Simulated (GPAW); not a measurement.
# Magnetic state of CeCoSi from several starts, part 2 of 2

Does CeCoSi prefer parallel or opposed moments, or none?

GPAW 26.7.0; PBE with U = 6 eV on Ce f; plane waves with GPAW's PAW setups, scalar-relativistic.

So far. Step 2 (Order 1, typed as ferro ++++): After 29 cycles the largest moment stands at 0.949 μB.

### 3. Start 2: antiferro +-+-

An opposed order shows whether the pairs that it reverses prefer unlike signs.

The input, order2.py:

```python
import json
import numpy as np
from ase import Atoms
from ase.parallel import paropen, parprint
from gpaw import GPAW

atoms = Atoms(['Ce', 'Ce', 'Co', 'Co', 'Si', 'Si'],
    cell=[[4.0243324, 0.0, 0.0],
         [0.0, 4.0243324, 0.0],
         [0.0, 0.0, 6.84343153]],
    scaled_positions=[[0.0, 0.5, 0.31676804],
         [0.5, 0.0, 0.68323196],
         [0.0, 0.0, 0.0],
         [0.5, 0.5, 0.0],
         [0.0, 0.5, 0.83063469],
         [0.5, 0.0, 0.16936531]],
    pbc=True,
    magmoms=[1.0, -1.0, 2.0, -2.0, 0.0, 0.0])
atoms.calc = GPAW(mode={'name': 'pw', 'ecut': 700},
    xc='PBE',
    kpts={'size': (10, 10, 6), 'gamma': True},
    occupations={'name': 'fermi-dirac', 'width': 0.1},
    convergence={'density': 1e-05, 'energy': 1e-05},
    maxiter=200,
    setups={'Ce': ':f,6.0'},
    txt='order2.txt')
e = atoms.get_potential_energy(force_consistent=True)
res = {'free_energy': e, 'energy_sigma0': atoms.get_potential_energy(), 'fermi_energy': atoms.calc.get_fermi_level()}
res['moments'] = atoms.get_magnetic_moments().tolist()
res['total'] = atoms.get_magnetic_moment()
parprint('site moments (muB):', np.round(res['moments'], 3))
parprint(f"total moment: {res['total']:.3f} muB")
parprint(f'free energy: {e:.6f} eV')
atoms.calc.write('order2.gpw')
with paropen('results.json', 'w') as f:
    json.dump(res, f)
```

Started as:

```
$ OMP_NUM_THREADS=1 mpirun -n 4 gpaw python order2.py > order2.log
```

Numbers of over 12 decimals in the logs are rounded to 6 here.

What it wrote:

```text
site moments (muB): [ 0.955 -0.955 -0.     0.     0.004 -0.004]
total moment: -0.000 muB
free energy: -40.885639 eV

--- order2.txt ---
Input parameters:
  mode=PW(ecut=700),
  convergence={'density': 1e-05, 'energy': 1e-05},
  kpts=MonkhorstPack(size=(10, 10, 6), gamma=True),
  maxiter=200,
  occupations=Occupations(name='fermi-dirac', width=0.1),
  setups={'Ce': ':f,6.0'},
  xc=XC(name='PBE')

Diagonalizing LCAO Hamiltonian
Converting LCAO to pw mode
   .---------.
  /|         |
 *Si         |
 | |         |
 | |         |
 | |  Ce     |
 |Ce         |
 | |         |
 | .---------.
 |/   Sio   /
 Co--------*

Atoms  # Å, Bohr magnetons
|   | symbol |        x |        y |        z |    initial magnetic moments |
|---|--------|----------|----------|----------|-----------------------------|
| 0 |     Ce | 0.000000 | 2.012166 | 2.167780 | ( 0.0000,  0.0000,  1.0000) |
| 1 |     Ce | 2.012166 | 0.000000 | 4.675651 | ( 0.0000,  0.0000, -1.0000) |
| 2 |     Co | 0.000000 | 0.000000 | 0.000000 | ( 0.0000,  0.0000,  2.0000) |
| 3 |     Co | 2.012166 | 2.012166 | 0.000000 | ( 0.0000,  0.0000, -2.0000) |
| 4 |     Si | 0.000000 | 2.012166 | 5.684392 | ( 0.0000,  0.0000,  0.0000) |
| 5 |     Si | 2.012166 | 0.000000 | 1.159040 | ( 0.0000,  0.0000,  0.0000) |

Unit cell  # Å
| periodic |        x |        y |        z |  lengths |    angles |
|----------|----------|----------|----------|----------|-----------|
|      yes | 4.024332 | 0.000000 | 0.000000 | 4.024332 | 90.000000 |
|      yes | 0.000000 | 4.024332 | 0.000000 | 4.024332 | 90.000000 |
|      yes | 0.000000 | 0.000000 | 6.843432 | 6.843432 | 90.000000 |

Number of symmetries: 4

BZ-sampling:
  Number of BZ points: 600
  Number of IBZ points: 144

  Monkhorst-Pack size: [10, 10, 6]
  Monkhorst-Pack shift: [0.05, 0.05, 0.083333]

Plane wave coefficients: 4694
Cutoff: 700.0 eV

Spin-components: 2 (collinear spins)
Bands:           34
Projectors:      38
Spin-degeneracy: 1
Datatype:        complex128

Parallelization:
  kpt:    4
  domain: 1
  band:   1

Density:
  Valence electrons: 50.0
  Components: 2
  Grid points: [25 25 42]
  Charge: 0.0  # |e|

Potential:
  Grid points: [25 25 42]

[... setups left out ...]
Reference energy: -573786.753641  # eV

eigensolver:
  PPCG
  Converge bands: occupied
  niter=2

density mixing:
  MSR1-Mixer
  Pratt-step length: 0.05
  Maximum mixing coefficient: 0.75
  Old densities: 10
  SVD Regularization: 0.005
  Good broyden scale: 1.0
  Trust region scale: 1.0
  Backstep threshold: 4.0
  History deletion threshold: 6.0
  Fourier metric: weight=20.0, sigma=0.015

occupation numbers:
  Fermi-Dirac:
    width: 0.1000  # eV

poisson solver:
  ecut: 5600.0  # eV

xc functional:
  name: PBE with 2 nearest neighbor stencil

convergence criteria:
- Maximum integral of absolute [dens]ity change: 1e-05 electrons / valence electron
- Maximum [total energy] change in last 3 cyles: 1e-05 eV / valence electron
- Maximum integral of absolute [eigenst]ate change: 4e-08 eV^2 / valence electron
maximum number of iterations: 200

SCF iterations
|iter     |      energy | eigst |  dens |  magmom |
|---------|-------------|-------|-------|---------|
|iter:   1|  -38.846358 | +0.74 |       |  +0.0000|
|iter:   2|  -38.218247 | -0.38 | -0.82 |  +0.0000|
|iter:   3|  -39.414597 | -0.46 | -0.87 |  +0.0000|
|iter:   4|  -38.541954 | -0.59 | -0.77 |  +0.0000|
|iter:   5|  -38.098918 | -1.05 | -0.97 |  +0.0001|
|iter:   6|  -38.483322 | -0.90 | -1.20 |  -0.0002|
|iter:   7|  -38.582618 | -0.98 | -1.19 |  +0.0059|
|iter:   8|  -38.942322 | -0.95 | -1.56 |  -0.0469|
|iter:   9|  -38.713236 | -1.19 | -1.19 |  +0.0087|
|iter:  10|  -39.078595 | -1.46 | -1.44 |  -0.0176|
[... 22 iterations left out ...]
|iter:  33|  -40.810100 | -4.71 | -3.51 |  -0.0153|
|iter:  34|  -40.810069c| -5.07 | -3.74 |  -0.0060|
|iter:  35|  -40.810064c| -5.41 | -4.03 |  +0.0005|
|iter:  36|  -40.810065c| -5.90 | -4.39 |  +0.0008|
|iter:  37|  -40.810066c| -6.04 | -4.64 |  -0.0014|
|iter:  38|  -40.810065c| -6.58 | -4.42 |  +0.0003|
|iter:  39|  -40.810065c| -6.09 | -4.68 |  -0.0005|
|iter:  40|  -40.810065c| -6.66 | -4.68 |  -0.0003|
|iter:  41|  -40.810066c| -7.10 | -4.93 |  +0.0001|
|iter:  42|  -40.810066c| -8.11c| -5.30c|  -0.0000|

Converged in 42 steps
Energy contributions relative to reference atoms: (reference = -573786.753641)

Energy contributions:
  Kinetic:          58.803459
  Coulomb:         -44.975884
  Zero:             -0.649643
  External:          0.000000
  Xc:              -53.912425
  Entropy:          -0.151146
  Spinorbit:         0.000000
  ----------------------------
  Free energy:     -40.885639
  Extrapolated:    -40.810066

dipole moment: (-45.204779, -45.204779, -36.872949)  # |e|*Ang

Total magnetic moment: (0.000000, 0.000000, -0.000007)

Local magnetic moments
|        x |        y |         z |
|----------|----------|-----------|
| 0.000000 | 0.000000 |  0.954586 |  # Ce   0
| 0.000000 | 0.000000 | -0.954589 |  # Ce   1
| 0.000000 | 0.000000 | -0.000017 |  # Co   2
| 0.000000 | 0.000000 |  0.000007 |  # Co   3
| 0.000000 | 0.000000 |  0.004040 |  # Si   4
| 0.000000 | 0.000000 | -0.004037 |  # Si   5

Fermi level: 10.791
Eigenvalues  # (at kpt = [0.000, 0.000, 0.000])
| band index |      eig [eV] | occ [0-1] |      eig [eV] | occ [0-1] |
|------------|---------------|-----------|---------------|-----------|
|          0 |       -23.576 |     1.000 |       -23.576 |     1.000 |
|        ... |               |           |               |           |
|         17 |         8.530 |     1.000 |         8.530 |     1.000 |
|         18 |         8.735 |     1.000 |         8.735 |     1.000 |
|         19 |         9.763 |     1.000 |         9.763 |     1.000 |
|         20 |         9.763 |     1.000 |         9.763 |     1.000 |
|         21 |         9.827 |     1.000 |         9.827 |     1.000 |
|         22 |        10.143 |     0.998 |        10.143 |     0.998 |
|         23 |        10.450 |     0.968 |        10.450 |     0.968 |
|         24 |        10.741 |     0.623 |        10.741 |     0.623 |
|         25 |        11.078 |     0.053 |        11.078 |     0.053 |
|         26 |        11.154 |     0.026 |        11.154 |     0.026 |
|         27 |        12.816 |     0.000 |        12.816 |     0.000 |
|         28 |        13.119 |     0.000 |        13.119 |     0.000 |
|         29 |        13.119 |     0.000 |        13.119 |     0.000 |
|         30 |        13.291 |     0.000 |        13.291 |     0.000 |
|         31 |        13.291 |     0.000 |        13.291 |     0.000 |
|         32 |        13.599 |     0.000 |        13.614 |     0.000 |
|         33 |        14.702 |     0.000 |        14.702 |     0.000 |

No gap
No difference between direct/indirect transitions
```

The job ended after 11 min (4 MPI ranks of Arm Neoverse V2, shared host; peak memory 2 GiB; 44 min of CPU time).

Spin moment in the augmentation sphere by atom:

| atom | spin moment in the augmentation sphere (μB) |
| --- | --- |
| Ce1 | 0.955 |
| Ce2 | -0.955 |
| Co3 | 0.000 |
| Co4 | 0.000 |
| Si5 | 0.004 |
| Si6 | -0.004 |

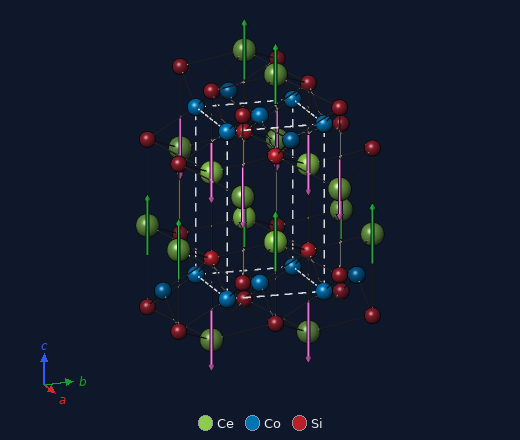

Spin moment in the augmentation sphere as arrows, the longest 0.955 μB. Up and down stand for the sign. Arrows give size and sign along the axis of quantisation, drawn up and down the page. The two directions have two colours. Some periodic images of atoms are drawn too.

Read from the output:

```
magnetization : 0 μB
final state   : antiferromagnetic
```

The moments seeded on 2 Co atoms fell under 0.15 μB.

It lies 2.37 meV a seeded atom over the first start, and its largest moment is 0.955 μB against 0.949 μB.

### 4. Start 3: no spin polarisation

This run holds no moments, which gives a state to set the others against.

nospin.py is the script of step 3 with these lines changed:

```diff
@@ -16,4 +16,3 @@
          [0.5, 0.0, 0.16936531]],
-    pbc=True,
-    magmoms=[1.0, -1.0, 2.0, -2.0, 0.0, 0.0])
+    pbc=True)
 atoms.calc = GPAW(mode={'name': 'pw', 'ecut': 700},
@@ -25,11 +24,7 @@
     setups={'Ce': ':f,6.0'},
-    txt='order2.txt')
+    txt='nospin.txt')
 e = atoms.get_potential_energy(force_consistent=True)
 res = {'free_energy': e, 'energy_sigma0': atoms.get_potential_energy(), 'fermi_energy': atoms.calc.get_fermi_level()}
-res['moments'] = atoms.get_magnetic_moments().tolist()
-res['total'] = atoms.get_magnetic_moment()
-parprint('site moments (muB):', np.round(res['moments'], 3))
-parprint(f"total moment: {res['total']:.3f} muB")
 parprint(f'free energy: {e:.6f} eV')
-atoms.calc.write('order2.gpw')
+atoms.calc.write('nospin.gpw')
 with paropen('results.json', 'w') as f:
```

Started as:

```
$ OMP_NUM_THREADS=1 mpirun -n 4 gpaw python nospin.py > nospin.log
```

What it wrote:

```text
free energy: -38.755379 eV

--- nospin.txt ---
Input parameters:
  mode=PW(ecut=700),
  convergence={'density': 1e-05, 'energy': 1e-05},
  kpts=MonkhorstPack(size=(10, 10, 6), gamma=True),
  maxiter=200,
  occupations=Occupations(name='fermi-dirac', width=0.1),
  setups={'Ce': ':f,6.0'},
  xc=XC(name='PBE')

Diagonalizing LCAO Hamiltonian
Converting LCAO to pw mode
   .---------.
  /|         |
 *Si         |
[...]
|          0 |       -24.889 |     2.000 |
|        ... |               |           |
|         18 |         9.669 |     2.000 |
|         19 |         9.669 |     2.000 |
|         20 |         9.863 |     2.000 |
|         21 |        10.065 |     1.999 |
[...]
|         30 |        11.968 |     0.000 |
|         31 |        11.997 |     0.000 |
|         32 |        12.143 |     0.000 |
|         33 |        12.569 |     0.000 |

No gap
No difference between direct/indirect transitions

[key lines of the parts left out:]
Free energy:     -38.755379
Converged in 50 steps
dipole moment: (-45.962861, -45.962861, -36.887600)  # |e|*Ang
Fermi level: 10.847
```

Wall time 3.7 min (4 MPI ranks); peak memory 1.2 GiB; 15 min of CPU time.

This step gave:

```
final state : non-magnetic (no spin polarisation)
```

It lies 535 meV a seeded atom over the first start.

### 5. Energies of the orders

These are free energies at a smearing of 0.1 eV, so its entropy term is in the differences. They are divided by the number of seeded atoms, so that cells of unlike size compare.

Orders:

| start | final state | typed order kept | energy over the lowest (meV a seeded atom) | largest site moment (μB) | net moment (μB a primitive cell) | mesh matched | CPU time (s) |
| --- | --- | --- | --- | --- | --- | --- | --- |
| ferro ++++ | ferromagnetic | yes | 0 | 0.9488 | 2.727 | yes | 1274 |
| antiferro +-+- | antiferromagnetic | no | 2.374 | 0.9546 | 0 | yes | 2627 |
| no spin polarisation | non-magnetic | - | 534.9 | 0 | 0 | yes | 894.4 |

### 6. Summary of results

| Property | Result |
| --- | --- |
| lowest state found | ferromagnetic (typed ferro ++++) |
| largest site moment | 0.949 μB |
| next state | antiferromagnetic, 2.37 meV a seeded atom higher |
| run without spin seeds, over the lowest | 535 meV a seeded atom |

**Reading.** The lowest state found is ferromagnetic, reached from the start ferro ++++, with moments up to 0.949 μB. The two lowest states lie so close that the mesh, the functional or spin–orbit coupling could swap them. Under a U a spinless open shell is left with part-filled orbitals, which the U penalises, so its energy is no clean measure of what the moments gain. 1 start left the typed pattern (a sign turned or a seeded moment died), so such an energy belongs to the state reached, not the one typed. Only 3 starts are shown; other collinear patterns, canted and longer-period orders are not. Open f shells have many stationary orbital fillings, so the state need not be the lowest, and spin-only moments miss the orbital part.

[Logs and program files are shortened in this print: banners, set-up blocks, solver, clock and traceback lines can be left out without a mark of their own.]

[Logs are printed without paths, hosts, clocks, repeated set-up lines and the standing remarks that a program may print on its own settings, such as how far it seeks lower states.]

[Hosts, paths, dates, database ids (printed as entryN), source tags and the programs' standing remarks are cut or masked in the printed files.]

[Where a cell is said to come from a database of computed structures, the database is the Materials Project.]
